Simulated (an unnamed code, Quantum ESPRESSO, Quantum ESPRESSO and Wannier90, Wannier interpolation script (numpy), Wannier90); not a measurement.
**SbAs: spin Hall conductivity from Wannier functions**

How well does SbAs turn a charge current into a spin current?

Main program and level: Quantum ESPRESSO and Wannier90; PBE, plane waves, spinors with spin–orbit coupling; Wannier interpolation.

### Step 1. Set-up

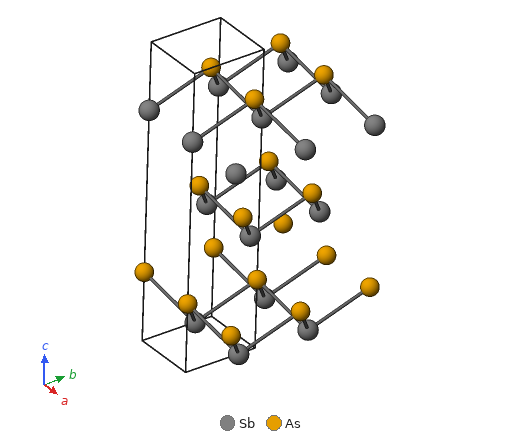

The cell as given, slightly off an axis (antimony grey, arsenic orange). 2×2×1 cells are drawn. This picture shows the conventional cell, with its axes. Bonds to atoms that aren't drawn are left out. Some periodic images of atoms are drawn too.

The cell is taken from the Materials Project. The cell comes from a database of computed structures and need not be a phase that has been made.

### Step 2. Self-consistent run

Without spin–orbit coupling the spin Hall conductivity of a non-magnetic crystal vanishes, so the run uses two-component states. It also sets the energy scale for the windows of the Wannier step.

Input file scf.in:

```
&control
  calculation = 'scf', prefix = 'w', outdir = './tmp', pseudo_dir = './pseudo'
/
&system
  ibrav = 0, nat = 2, ntyp = 2
  ecutwfc = 57
  occupations = 'smearing', smearing = 'fd', degauss = 0.003675
  nbnd = 39
  noncolin = .true., lspinorb = .true.
/
&electrons
  conv_thr = 1e-09, mixing_beta = 0.4, mixing_mode = 'TF', electron_maxstep = 100
/
CELL_PARAMETERS angstrom
 2.03271412 1.17358805 3.71659430
 -2.03271412 1.17358805 3.71659430
 0.00000000 -2.34717609 3.71659430
ATOMIC_SPECIES
 Sb 1.0 Sb.upf
 As 1.0 As.upf
ATOMIC_POSITIONS crystal
 Sb 0.22909841 0.22909841 0.22909841
 As 0.77089959 0.77089959 0.77089959
K_POINTS automatic
 6 6 6 0 0 0
```

Command:

```sh
$ OMP_NUM_THREADS=1 mpirun -n 2 pw.x -nk 2 -in scf.in > scf.out
```

Log:

```text
[excerpt: banner, timings and solver notes left out]
Program PWSCF v.7.5 starts
     bravais-lattice index     =            0
     lattice parameter (alat)  =       8.3067  a.u.
     unit-cell volume          =     358.9922 (a.u.)^3
     number of atoms/cell      =            2
     number of atomic types    =            2
     number of electrons       =        30.00
     number of Kohn-Sham states=           39
     kinetic-energy cutoff     =      57.0000  Ry
     charge density cutoff     =     228.0000  Ry
     scf convergence threshold =      1.0E-09
     mixing beta               =       0.4000
     number of iterations used =            8  TF        mixing
     Exchange-correlation= PBE
                           (   1   4   3   4   0   0   0)
     Non magnetic calculation with spin-orbit
     celldm(1)=   8.306697  celldm(2)=   0.000000  celldm(3)=   0.000000
     celldm(4)=   0.000000  celldm(5)=   0.000000  celldm(6)=   0.000000
     crystal axes: (cart. coord. in units of alat)
               a(1) = (   0.462431   0.266985   0.845504 )
               a(2) = (  -0.462431   0.266985   0.845504 )
               a(3) = (   0.000000  -0.533969   0.845504 )
     reciprocal axes: (cart. coord. in units 2 pi/alat)
               b(1) = (  1.081243  0.624256  0.394242 )
               b(2) = ( -1.081243  0.624256  0.394242 )
               b(3) = (  0.000000 -1.248512  0.394242 )
     PseudoPot. # 1 for Sb read from file:
     ./pseudo/Sb.upf
     Pseudo is Norm-conserving + core correction, Zval = 15.0
     Generated using ONCVPSP code by D. R. Hamann
     PseudoPot. # 2 for As read from file:
     ./pseudo/As.upf
     Pseudo is Norm-conserving + core correction, Zval = 15.0
     Generated using ONCVPSP code by D. R. Hamann
     atomic species   valence    mass     pseudopotential
     Sb               15.00     1.00000     Sb( 1.00)
     As               15.00     1.00000     As( 1.00)
      6 Sym. Ops. (no inversion) found
   Cartesian axes
     site n.     atom                  positions (alat units)
         1        Sb     tau(   1) = (   0.0000000   0.0000000   0.5811108  )
         2        As     tau(   2) = (  -0.0000000   0.0000000   1.9553960  )
     number of k points=    32  Fermi-Dirac smearing, width (Ry)=  0.0037
                       cart. coord. in units 2pi/alat
        k(    1) = (   0.0000000   0.0000000   0.0000000), wk =   0.0046296
        k(    2) = (   0.0000000  -0.2080853   0.0657070), wk =   0.0277778
[... cut ...]
   -25.8012 -25.8012 -19.8907 -19.8906 -19.8692 -19.8686 -18.6579 -18.6576
   -18.6419 -18.6418 -18.6271 -18.6267  -1.2697  -1.2572   1.2332   1.2378
     4.9784   5.0403   7.3620   7.3758   8.2617   8.3105  12.4434  12.4677
    12.9565  12.9594  15.5252  15.5613  16.0696  16.0762  18.1932
          k = 0.9010 0.5202-0.2628 (  2608 PWs)   bands (ev):
   -26.5312 -26.5312 -26.5264 -26.5263 -25.8081 -25.8081 -25.8035 -25.8035
   -25.7956 -25.7955 -19.8873 -19.8872 -19.8657 -19.8650 -18.6560 -18.6559
   -18.6351 -18.6350 -18.6267 -18.6258  -1.9235  -1.9151   1.3498   1.3548
     6.5643   6.6623   7.8775   7.9026   9.0864   9.1680  11.9011  12.0457
    12.3330  12.3877  13.5852  13.7243  16.3028  16.3254  19.2282
          k = 0.9010 0.3121-0.1971 (  2620 PWs)   bands (ev):
   -26.5501 -26.5501 -26.5374 -26.5373 -25.8276 -25.8275 -25.8156 -25.8156
   -25.8082 -25.8081 -19.8916 -19.8907 -19.8690 -19.8682 -18.6595 -18.6583
   -18.6404 -18.6397 -18.6284 -18.6277  -1.4163  -1.4025   1.3619   1.3687
     5.3265   5.4362   6.2760   6.3851   9.7961   9.8476  11.0559  11.1004
    14.3581  14.5030  14.5722  14.6979  16.9233  16.9457  17.1783
          k = 0.0000 0.0000-0.5914 (  2596 PWs)   bands (ev):
   -26.5213 -26.5213 -26.5073 -26.5073 -25.8035 -25.8035 -25.7812 -25.7812
   -25.7784 -25.7784 -19.8820 -19.8820 -19.8632 -19.8632 -18.6513 -18.6513
   -18.6294 -18.6294 -18.6263 -18.6263  -2.1115  -2.1115   1.0977   1.0977
     8.6157   8.6157   8.9443   8.9443   9.6405   9.6405  10.8049  10.8049
    11.1762  11.1762  11.7965  11.7965  17.5334  17.5334  19.9437
     the Fermi energy is    10.2120 ev
!    total energy              =    -393.60470471 Ry
     estimated scf accuracy    <          1.6E-10 Ry
     smearing contrib. (-TS)   =      -0.00017538 Ry
     internal energy E=F+TS    =    -393.60452932 Ry
     The total energy is F=E-TS. E is the sum of the following terms:
     one-electron contribution =    -183.40066729 Ry
     hartree contribution      =     106.53556167 Ry
     xc contribution           =     -92.73799404 Ry
     ewald contribution        =    -224.00142966 Ry
     convergence has been achieved in  12 iterations
     XML data file, charge density, pseudopotentials, collected wavefunctions
     Called by init_run:
     Called by electrons:
     Called by c_bands:
     Called by *egterg:
     Called by h_psi:
                                        0.00s GPU  (     917 calls)
     General routines
     Parallel routines
=------------------------------------------------------------------------------=
   JOB DONE.
=------------------------------------------------------------------------------=
=------------------------------------------------------------------------------=
   JOB DONE.
=------------------------------------------------------------------------------=
```

The job ended after 61 s (2 MPI ranks of Arm Neoverse V2, shared host).

Read from the output:

```yaml
fermi_energy: 10.21 eV
```

The run, held to time reversal, converged; its Fermi energy lies at 10.21 eV on this program's zero.

### Step 3. Reference path

A path that lies mostly off the mesh serves as the test of the interpolation.

Input file bands.in:

```
&control
  calculation = 'bands', prefix = 'w', outdir = './tmp', pseudo_dir = './pseudo', verbosity = 'low'
/
&system
  ibrav = 0, nat = 2, ntyp = 2
  ecutwfc = 57
  occupations = 'smearing', smearing = 'fd', degauss = 0.003675
  nbnd = 39
  noncolin = .true., lspinorb = .true.
/
&electrons
  conv_thr = 1e-09, mixing_beta = 0.4, mixing_mode = 'TF', electron_maxstep = 100, diago_full_acc = .true.
/
CELL_PARAMETERS angstrom
 2.03271412 1.17358805 3.71659430
 -2.03271412 1.17358805 3.71659430
 0.00000000 -2.34717609 3.71659430
ATOMIC_SPECIES
 Sb 1.0 Sb.upf
 As 1.0 As.upf
ATOMIC_POSITIONS crystal
 Sb 0.22909841 0.22909841 0.22909841
 As 0.77089959 0.77089959 0.77089959
K_POINTS crystal_b
6
 0.00000000 0.00000000 0.00000000 10
 -0.50000000 -0.50000000 -0.50000000 10
 -0.23314036 -0.76685964 -0.50000000 10
 0.23314036 -0.50000000 -0.23314036 10
 -0.00000000 -0.50000000 -0.00000000 10
 0.00000000 0.00000000 0.00000000 10
```

Command:

```sh
$ OMP_NUM_THREADS=1 mpirun -n 2 pw.x -nk 2 -in bands.in > bands.out
```

Log:

```text
[excerpt: banner, timings and solver notes left out]
[banner, memory and clock lines left out]
     bravais-lattice index     =            0
     lattice parameter (alat)  =       8.3067  a.u.
     unit-cell volume          =     358.9922 (a.u.)^3
     number of atoms/cell      =            2
     number of atomic types    =            2
     number of electrons       =        30.00
     number of Kohn-Sham states=           39
     kinetic-energy cutoff     =      57.0000  Ry
     charge density cutoff     =     228.0000  Ry
     Exchange-correlation= PBE
[...]
12.9126  12.9736  13.2892  13.2918  16.1848  16.1876  16.3852
          k = 0.0000 0.0000 0.0000 (  2597 PWs)   bands (ev):
   -26.5408 -26.5408 -26.4971 -26.4971 -25.8254 -25.8254 -25.7792 -25.7792
   -25.7724 -25.7724 -19.8905 -19.8905 -19.8579 -19.8579 -18.6616 -18.6616
   -18.6297 -18.6297 -18.6205 -18.6205  -3.3139  -3.3139   4.7296   4.7296
     7.8846   7.8846   8.4216   8.4216   8.6417   8.6417  12.0833  12.0833
    12.9936  12.9936  13.3585  13.3585  16.3990  16.3990  16.4400
     XML data file, pseudopotentials, collected wavefunctions
                                        0.00s GPU  (    2097 calls)
                                        0.00s GPU  (    2097 calls)
```

The job ended after 72 s (2 MPI ranks; 2.4 min of CPU time).

### Step 4. Non-self-consistent run

This interface needs every point of a uniform mesh, without symmetry, and many empty states for the outer window.

Input file nscf.in:

```
&control
  calculation = 'nscf', prefix = 'w', outdir = './tmp', pseudo_dir = './pseudo', verbosity = 'low'
/
&system
  ibrav = 0, nat = 2, ntyp = 2
  ecutwfc = 57
  occupations = 'smearing', smearing = 'fd', degauss = 0.003675
  nbnd = 46
  noncolin = .true., lspinorb = .true.
  nosym = .true., noinv = .true.
/
&electrons
  conv_thr = 1e-09, mixing_beta = 0.4, mixing_mode = 'TF', electron_maxstep = 100, diago_full_acc = .true.
/
CELL_PARAMETERS angstrom
 2.03271412 1.17358805 3.71659430
 -2.03271412 1.17358805 3.71659430
 0.00000000 -2.34717609 3.71659430
ATOMIC_SPECIES
 Sb 1.0 Sb.upf
 As 1.0 As.upf
ATOMIC_POSITIONS crystal
 Sb 0.22909841 0.22909841 0.22909841
 As 0.77089959 0.77089959 0.77089959
K_POINTS crystal
64
 0.0000000000 0.0000000000 0.0000000000 0.01562500
 0.0000000000 0.0000000000 0.2500000000 0.01562500
 0.0000000000 0.0000000000 0.5000000000 0.01562500
 ... (the rest of the uniform mesh)
```

Command:

```sh
$ OMP_NUM_THREADS=1 mpirun -n 2 pw.x -nk 2 -in nscf.in > nscf.out
```

Log:

```text
[excerpt: banner, timings and solver notes left out]
[banner, memory and clock lines left out]
     bravais-lattice index     =            0
     lattice parameter (alat)  =       8.3067  a.u.
     unit-cell volume          =     358.9922 (a.u.)^3
     number of atoms/cell      =            2
     number of atomic types    =            2
     number of electrons       =        30.00
     number of Kohn-Sham states=           46
     kinetic-energy cutoff     =      57.0000  Ry
     charge density cutoff     =     228.0000  Ry
[...]
-25.7831 -25.7831 -19.8891 -19.8887 -19.8625 -19.8625 -18.6582 -18.6582
   -18.6356 -18.6353 -18.6223 -18.6223  -2.8401  -2.8401   2.7422   2.7422
     8.3735   8.3735   8.7479   8.7487   9.2482   9.2482  11.6258  11.6258
    12.1439  12.1486  12.1613  12.1613  16.0639  16.0639  17.3588  17.3656
    17.3656  17.3725  20.3817  20.3817  20.8042  20.8042
     the Fermi energy is     9.9484 ev
     (compare with:    10.2120 eV, computed in scf)
     XML data file, pseudopotentials, collected wavefunctions
                                        0.00s GPU  (    1842 calls)
                                        0.00s GPU  (    1842 calls)
```

Wall time 1.9 min (2 MPI ranks).

### Step 5. The interface to Wannier90

Overlaps between neighbouring points give spreads and the position operator; the spin matrices serve the spin current.

Input file pw2wan.in:

```
&inputpp
  outdir = './tmp', prefix = 'w', seedname = 'w'
  write_mmn = .true., write_amn = .true., write_spn = .true., spn_formatted = .true.
/
```

Command:

```sh
$ OMP_NUM_THREADS=1 mpirun -n 2 pw2wannier90.x -in pw2wan.in > pw2wannier90.out
```

Log:

```text
[excerpt: banner, timings and solver notes left out]
[banner, memory and clock lines left out]
     Reading nscf_save data
     ./tmp/w.save/
     IMPORTANT: XC functional enforced from input :
     Exchange-correlation= PBE
                           (   1   4   3   4   0   0   0)
     Any further DFT definition will be discarded
     Please, verify this is what you really want
     Reading collected, re-writing distributed wavefunctions
      Spin CASE ( non-collinear )
  Wannier mode is: standalone
  -----------------
  *** Reading nnkp
  -----------------
[...]
0.000000    0.000000    0.581115  1  1  1    1.000000
[... cut ...]
  *** Compute  A projections
  Number of local k points =       64
  AMN calculated
  ---------------
  *** Compute  M
  ---------------
  Number of local k points =       64
  MMN calculated
  ------------------
  *** Compute  Spin
  ------------------
  Number of local k points =       64
  SPIN calculated
  *** Orbital terms are not computed
  *** SHC terms are not computed
  ----------------
  *** Write bands
  ----------------
  *** Plot info is not printed
  *** Parity info is not printed
  ------------
  *** Stop pp
  ------------
     Internal routines:
     Internal routines:
```

Wall time 18 s (2 MPI ranks); 35 s of CPU time.

### Step 6. Wannier90

The subspace is chosen for smoothness across the zone with the frozen states kept; with no localisation steps the functions are the projections of the trial orbitals on that subspace.

Input file w.win:

```
num_wann = 16
num_bands = 26
exclude_bands = 1-20
dis_win_max = 18.27
dis_froz_max = 11.31
dis_num_iter = 100
dis_conv_tol = 1e-7
dis_mix_ratio = 0.8
num_iter = 0
conv_tol = 1e-6
conv_window = 4
num_print_cycles = 50
guiding_centres = true
spinors = true
spn_formatted = true
write_u_matrices = true
begin projections
f=0.229098,0.229098,0.229098:s;p
f=0.770900,0.770900,0.770900:s;p
end projections
begin unit_cell_cart
ang
 2.03271412 1.17358805 3.71659430
 -2.03271412 1.17358805 3.71659430
 0.00000000 -2.34717609 3.71659430
end unit_cell_cart
begin atoms_frac
Sb 0.22909841 0.22909841 0.22909841
As 0.77089959 0.77089959 0.77089959
end atoms_frac
mp_grid = 4 4 4
begin kpoints
 0.0000000000 0.0000000000 0.0000000000
 0.0000000000 0.0000000000 0.2500000000
 0.0000000000 0.0000000000 0.5000000000
 ... (the rest of the uniform mesh)
end kpoints
```

Command:

```sh
$ OMP_NUM_THREADS=1 mpirun -n 2 wannier90.x w > wannier90.out
```

Log:

```text
[excerpt: banners, tables of k-points and intermediate centres left out]
                                    SYSTEM
                                    ------
                              Lattice Vectors (Ang)
                    a_1     2.032714   1.173588   3.716594
                    a_2    -2.032714   1.173588   3.716594
                    a_3     0.000000  -2.347176   3.716594
                   Unit Cell Volume:      53.19715  (Ang^3)
                        Reciprocal-Space Vectors (Ang^-1)
                    b_1     1.545516   0.892304   0.563525
                    b_2    -1.545516   0.892304   0.563525
                    b_3    -0.000000  -1.784608   0.563525
 *----------------------------------------------------------------------------*
 |   Site       Fractional Coordinate          Cartesian Coordinate (Ang)     |
 +----------------------------------------------------------------------------+
 | sb   1   0.22910   0.22910   0.22910   |    0.00000   0.00000   2.55440    |
 | as   1   0.77090   0.77090   0.77090   |   -0.00000   0.00000   8.59536    |
 *----------------------------------------------------------------------------*
                                ------------
                                K-POINT GRID
                                ------------
             Grid size =  4 x  4 x  4      Total points =   64
 *---------------------------------- MAIN ------------------------------------*
 |  Number of Wannier Functions               :                16             |
 |  Number of Objective Wannier Functions     :                16             |
 |  Number of input Bloch states              :                26             |
[... cut ...]
                   ------------------------------------------
 +---------------------------------------------------------------------+<-- DIS
 |  Iter     Omega_I(i-1)      Omega_I(i)      Delta (frac.)    Time   |<-- DIS
 +---------------------------------------------------------------------+<-- DIS
[... further iterations ...]
             <<<      Delta < 1.000E-07  over  3 iterations     >>>
             <<< Disentanglement convergence criteria satisfied >>>
        Final Omega_I    22.27798217 (Ang^2)
 +----------------------------------------------------------------------------+
 Writing checkpoint file w.chk... done
 *------------------------------- WANNIERISE ---------------------------------*
[... further iterations ...]
 | Iter  Delta Spread     RMS Gradient      Spread (Ang^2)  |<-- CONV
 +--------------------------------------------------------------------+<-- CONV
 Initial State
      0     0.328E+02     0.0000000000       32.7795690055  <-- CONV
 Final State
  WF centre and spread    1  ( -0.000000, -0.000000,  2.543738 )     1.53224935
  WF centre and spread    2  (  0.000000, -0.000000,  2.543738 )     1.53224935
  WF centre and spread    3  ( -0.000000, -0.000000,  2.554013 )     2.47395074
  WF centre and spread    4  ( -0.000000, -0.000000,  2.554013 )     2.47395074
  WF centre and spread    5  ( -0.000000, -0.071321,  2.628378 )     2.50099723
  WF centre and spread    6  ( -0.000000, -0.071321,  2.628378 )     2.50099723
  WF centre and spread    7  (  0.000000,  0.074759,  2.628344 )     2.50105683
  WF centre and spread    8  (  0.000000,  0.074759,  2.628344 )     2.50105683
  WF centre and spread    9  ( -0.000000,  0.000000,  8.602332 )     1.19730499
  WF centre and spread   10  ( -0.000000,  0.000000,  8.602332 )     1.19730499
  WF centre and spread   11  (  0.000000, -0.000000,  8.601582 )     2.01699420
  WF centre and spread   12  (  0.000000, -0.000000,  8.601582 )     2.01699420
  WF centre and spread   13  (  0.000000,  0.061333,  8.569316 )     2.08359841
  WF centre and spread   14  (  0.000000,  0.061333,  8.569316 )     2.08359840
  WF centre and spread   15  ( -0.000000, -0.063590,  8.569335 )     2.08363277
  WF centre and spread   16  ( -0.000000, -0.063590,  8.569335 )     2.08363277
  Sum of centres and spreads (  0.000000,  0.002360, 89.394077 )    32.77956901
         Spreads (Ang^2)       Omega I      =    22.277982173
        ================       Omega D      =     0.058406676
                               Omega OD     =    10.443180157
    Final Spread (Ang^2)       Omega Total  =    32.779569006
 Writing checkpoint file w.chk... done
 *---------------------------------------------------------------------------*
 |                               PLOTTING                                    |
 *---------------------------------------------------------------------------*
 All done: wannier90 exiting
```

This step gave:

```
gauge-invariant spread : 22.28 Å²
diagonal spread        : 0.05841 Å²
off-diagonal spread    : 10.44 Å²
total spread           : 32.78 Å²
```

(Part 1 of 3 ends here.)

[Logs and program files are shortened in this print: banners, set-up blocks, solver, clock and traceback lines can be left out without a mark of their own.]

[Logs are printed without paths, hosts, clocks, repeated set-up lines and the standing remarks that a program may print on its own settings, such as how far it seeks lower states.]

[Hosts, paths, dates, database ids (printed as entryN), source tags and the programs' standing remarks are cut or masked in the printed files.]

[Where a cell is said to come from a database of computed structures, the database is the Materials Project.]

[Lattice constants of own cells that a recipe calls measured were typed without a cited source.]
